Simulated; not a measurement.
## Run report: KCdF$_{3}$, field-gradient calculation (part 1 of 2)

The run: field-gradient calculation of KCdF$_{3}$ (20 atoms in the cell). Method and program: DFT, PBE, plane waves, PAW, no spin polarisation.

The structure derives from a Materials Project entry. Figures and captions count atoms from 1; the log counts them from 0 in places.

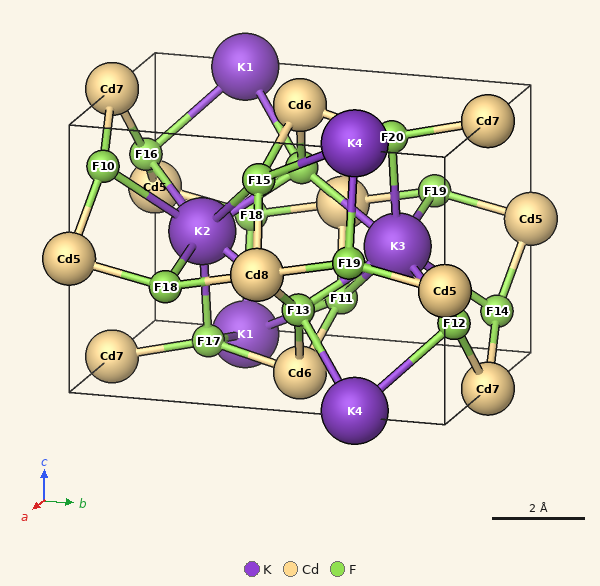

*The input geometry (ball-and-stick view of the cell of the calculation, seen slightly off an axis; atoms are numbered from 1 in the order of the input).*

**Results in brief**

| quantity | value |
| --- | --- |
| outcome | converged |
| space group (tolerance 0.01 Å) | Pnma (62) |
| electrons treated | 200 |
| free energy | −48884.8425 eV |
| Fermi energy | 5.659 eV |
| gap on the k-point mesh | 3.42 eV |
| pressure | 2.94 GPa |
| field gradient V_zz (10²¹ V/m²) | K −1.10, K −1.10, K −1.10, K −1.10, Cd 0.68, Cd 0.68, Cd 0.68, Cd 0.68 (the first 8 of 20 sites) |
| largest force (length of the vector) | 0.053 eV/Å |
| hardware | 1 thread of Intel Xeon (Sapphire Rapids), 64 GiB of memory available, shared host |
| wall time | 38 s |
| peak memory | 0.93 GiB |

**Remarks**

Settings chosen away from the usual ones: scf.mixing.algorithm = "anderson", scf.mixing.beta = 0.5, scf.mixing.ndim = 2. The program warns: the field gradients leave out spin–orbit coupling.

**The input**
```yaml
crystal:
  lattice:
    - [6.18108562, 0.0, 0.0]
    - [0.0, 8.64136873, 0.0]
    - [0.0, 0.0, 6.08209058]
  atoms:
    - { symbol: K, position: [0.04354267, 0.25, 0.98999991] }
    - { symbol: K, position: [0.54354267, 0.25, 0.51000009] }
    - { symbol: K, position: [0.45645733, 0.75, 0.48999991] }
    - { symbol: K, position: [0.95645733, 0.75, 0.01000009] }
    - { symbol: Cd, position: [0.0, 0.0, 0.5] }
    - { symbol: Cd, position: [0.5, 0.5, 0.0] }
    - { symbol: Cd, position: [0.5, 0.0, 0.0] }
    - { symbol: Cd, position: [0.0, 0.5, 0.5] }
    - { symbol: F, position: [0.29293116, 0.45719199, 0.70537481] }
    - { symbol: F, position: [0.79293116, 0.04280801, 0.79462519] }
    - { symbol: F, position: [0.20706884, 0.54280801, 0.20537481] }
    - { symbol: F, position: [0.70706884, 0.95719199, 0.29462519] }
    - { symbol: F, position: [0.70706884, 0.54280801, 0.29462519] }
    - { symbol: F, position: [0.20706884, 0.95719199, 0.20537481] }
    - { symbol: F, position: [0.79293116, 0.45719199, 0.79462519] }
    - { symbol: F, position: [0.29293116, 0.04280801, 0.70537481] }
    - { symbol: F, position: [0.47319185, 0.25, 0.08155843] }
    - { symbol: F, position: [0.97319185, 0.25, 0.41844157] }
    - { symbol: F, position: [0.02680815, 0.75, 0.58155843] }
    - { symbol: F, position: [0.52680815, 0.75, 0.91844157] }
kpoints:
  mp_grid: { grid: [4, 3, 4] }
scf:
  occupations: { method: fermi_dirac, width: 0.02 }
  mixing: { algorithm: anderson, beta: 0.5, ndim: 2 }
hamiltonian:
  xc: pbe
  pseudopotentials: { kind: paw }
output:
  forces: true
  stress: true
  populations: true
  efg: { quadrupole_moments_barn: { K: 0.0603 }, contact_densities: true }
```

Launched with:
```bash
dft run input.yaml --threads 1 --pin off --max-ram 2560MiB --backend cpu --events-out ev --progress --plain --runs-dir out
```

**Output**
```
Cd: output.efg is read without spin–orbit coupling, which moves field gradients at and beside such atoms by some per cent and up to a factor of two; PAW files take it under magnetization.noncollinear and magnetization.spin_orbit
Engine: dft, x86_64-unknown-linux-gnu
Pseudopotentials: kind: paw
Pseudopotential: K, paw, valence charge 9, recommended cutoff 420 eV (normal), K.paw
Pseudopotential: Cd, paw, valence charge 20, recommended cutoff 420 eV (normal), Cd.paw
Pseudopotential: F, paw, valence charge 7, recommended cutoff 420 eV (normal), F.paw
Functional definition: PBE
  parameter kappa = 0.804
  parameter beta = 0.06672455060314922
  exchange = pbe_x(kappa = kappa, mu = beta*pi^2/3)
  correlation = pbe_c(beta = beta)
Crystal: 20 atoms, lattice volume = 324.863 Å³
Basis set: ecut = 420 eV, 6361 PW (Γ), exchange–correlation on 90×120×90 points (8 copies of the dense FFT grid, shifted against one another)
Bands: 120, of which v1, the nominal top of the filled ones, is band 100 counted from 1 (99 counted from 0)
Symmetry: 8 space group operations
Space group: Pnma (ITA 62), of the structure as read, at distance tolerance 6.9e-5 Å
k-points: 18 of 48
Non-local potential: K, projectors of the file, l = 0: 3, l = 1: 2, l = 2: 2
Non-local potential: Cd, projectors of the file, l = 0: 3, l = 1: 2, l = 2: 2, l = 3: 1
Non-local potential: F, projectors of the file, l = 0: 2, l = 1: 2, l = 2: 1
PAW form: soft (Blöchl's): semilocal exchange-correlation on the pseudo side does not see the compensation charge
PAW one-centre angular grid: K, 110 points (default); XC on 64 Gauss nodes
PAW one-centre angular grid: Cd, 590 points (default); XC on 64 Gauss nodes
PAW one-centre angular grid: F, 110 points (default); XC on 64 Gauss nodes
Initial density: superposition of atomic densities (neutral atoms: chi_scale 0, normalization atom), corrected by the library's trained network
Initial wavefunctions: pseudopotential atomic-orbital guess
Functional: x = pbe(κ = 0.804, μ = 0.2195149727645171), c = pbe(β = 0.06672455060314922)
SCF iter   1: F=—  HF=-48884.837895 eV  |F-HF|=—  |Δ(HF+E_count)|=         —  Δρ=7.01e-4  dr2=8.40e-4  ethr=1.77e-3  ⟨swp⟩=6.1  Hψ=7991  notcnv=0  defer=88
preconditioner: auto → Resta (q_TF=auto, 2.516 Å⁻¹)  ε∞=3.6  [insulator: Δε(μ)=3.426 eV  Ē_g=16.616 eV  σ=0.020 eV  W_gap=1.00  n_scr=94 (ndim 2)  ℏωp=26.7 eV  f_vac=0.156  D(μ)=0.00/eV (n_scr^D=0)  ε∞_Penn≈3.6]
SCF iter   2: F=—  HF=-48884.842446 eV  |F-HF|=—  |Δ(HF+E_count)|=   4.55e-3  Δρ=4.17e-4  dr2=2.57e-4  ethr=4.20e-7  ⟨swp⟩=2.6  Hψ=4344  notcnv=0  defer=230  κ⁻¹=1.0e0(r=1)
SCF iter   3: F=—  HF=-48884.842667 eV  |F-HF|=—  |Δ(HF+E_count)|=   2.21e-4  Δρ=1.84e-4  dr2=5.36e-5  ethr=1.29e-7  ⟨swp⟩=2.0  Hψ=2852  notcnv=0  defer=230  κ⁻¹=1.0e0(r=1)
SCF iter   4: F=—  HF=-48884.842457 eV  |F-HF|=—  |Δ(HF+E_count)|=   2.11e-4  Δρ=8.34e-5  dr2=1.72e-5  ethr=2.68e-8  ⟨swp⟩=2.3  Hψ=3008  notcnv=0  defer=230  κ⁻¹=1.0e0(r=1)
SCF iter   5: F=—  HF=-48884.842503 eV  |F-HF|=—  |Δ(HF+E_count)|=   4.61e-5  Δρ=1.94e-5  dr2=1.59e-6  ethr=8.58e-9  ⟨swp⟩=2.0  Hψ=3063  notcnv=0  defer=230  κ⁻¹=1.0e0(r=1)
SCF iter   6: F=—  HF=-48884.842502 eV  |F-HF|=—  |Δ(HF+E_count)|=   3.32e-7  Δρ=1.71e-5  dr2=2.39e-7  ethr=7.95e-10  ⟨swp⟩=2.0  Hψ=3027  notcnv=0  defer=230  κ⁻¹=1.0e0(r=1)
SCF iter   7: F=-48884.842505 eV  HF=-48884.842504 eV  |F-HF|=9.13e-7  |Δ(HF+E_count)|=   1.82e-6  Δρ=9.72e-6  dr2=6.43e-8  ethr=5.00e-11  ⟨swp⟩=11.0  Hψ=9045  notcnv=0
SCF 1 converged in 7 iterations: F = -48884.842505 eV  dr2 = 6.43e-8
  greatest PAW one-centre occupation: 1.000 electrons in one spin orbital (limit 2), on the Cd atom at site 6 (counted from 0), in its partial waves of l = 1
```

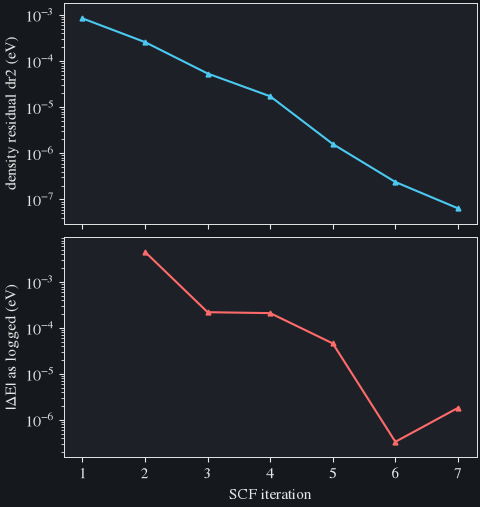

*Convergence of the self-consistent field: density residual dr2 and size of the energy change against the SCF iteration.*

The residual falls at every step.

```
SCF converged after 7 iterations
Stability not checked: this state was not tested for a lower state beside it, because the mixer in use, unlike msr1, does not test its closes by its own steps (another_mixer; see scf.mixing.algorithm and scf.lower_state_search)
Free energy (F): -48884.842505 eV
Harris-Foulkes:  -48884.842504 eV  (|F-HF|=9.13e-7)
Internal energy: -48884.842505 eV  (E = F + TS)
E sigma→0 (E₀):  -48884.842505 eV
Fermi energy:    5.658968 eV
--- Per-component energies (eV) ---
  E_band       = -2721.646694
  E_kinetic    = 5521.248955
  E_local      = -24899.710513  (includes V_loc(G=0)·N_el)
  E_nonlocal   = 1079.976238
  E_hartree    = 10720.145034
  E_xc         = -2206.310263
  E_vxc        = -2774.391503  (∫ρ·V_xc dr)
  E_paw        = -21879.493163  (= ΣΔE_a)
  E_vpaw       = -3089.083459  (= ΣTr[D̂ρ^β])
  E_aug_tail   = 0.024843  (compensation charges beyond the density's cutoff)
  E_ewald      = -17220.723637
  E_smearing   = -0.000000  (= −TS)
  E_closure    = -0.000000  (closes the sum)
  Σ components = -48884.842505   (vs F -48884.842505, Δ=0.00e0)
--- Forces (eV/Å), atoms counted from 1 ---
  atom   1  K     -0.01378379     0.00000000     0.00631640
  atom   2  K     -0.01378379     0.00000000    -0.00631640
  atom   3  K      0.01378379     0.00000000     0.00631640
  atom   4  K      0.01378379     0.00000000    -0.00631640
  atom   5  Cd    -0.00000000    -0.00000000     0.00000000
  atom   6  Cd     0.00000000    -0.00000000     0.00000000
  atom   7  Cd     0.00000000    -0.00000000    -0.00000000
  atom   8  Cd    -0.00000000     0.00000000    -0.00000000
  atom   9  F      0.01885546    -0.03145939    -0.02450950
  atom  10  F      0.01885546     0.03145939     0.02450950
  atom  11  F     -0.01885546     0.03145939    -0.02450950
  atom  12  F     -0.01885546    -0.03145939     0.02450950
  atom  13  F     -0.01885546     0.03145939     0.02450950
  atom  14  F     -0.01885546    -0.03145939    -0.02450950
  atom  15  F      0.01885546    -0.03145939     0.02450950
  atom  16  F      0.01885546     0.03145939    -0.02450950
  atom  17  F     -0.00018583     0.00000000     0.05281858
  atom  18  F     -0.00018583     0.00000000    -0.05281858
  atom  19  F      0.00018583     0.00000000     0.05281858
  atom  20  F      0.00018583     0.00000000    -0.05281858
  max |Σ_I F_I| component: 6.94e-18 eV/Å
--- Stress (GPa, compression-positive) ---
        2.978112       0.000000       0.000000
        0.000000       2.973152       0.000000
        0.000000       0.000000       2.862605
  P = ⅓ Tr σ = 2.9380 GPa (29.380 kbar)
```
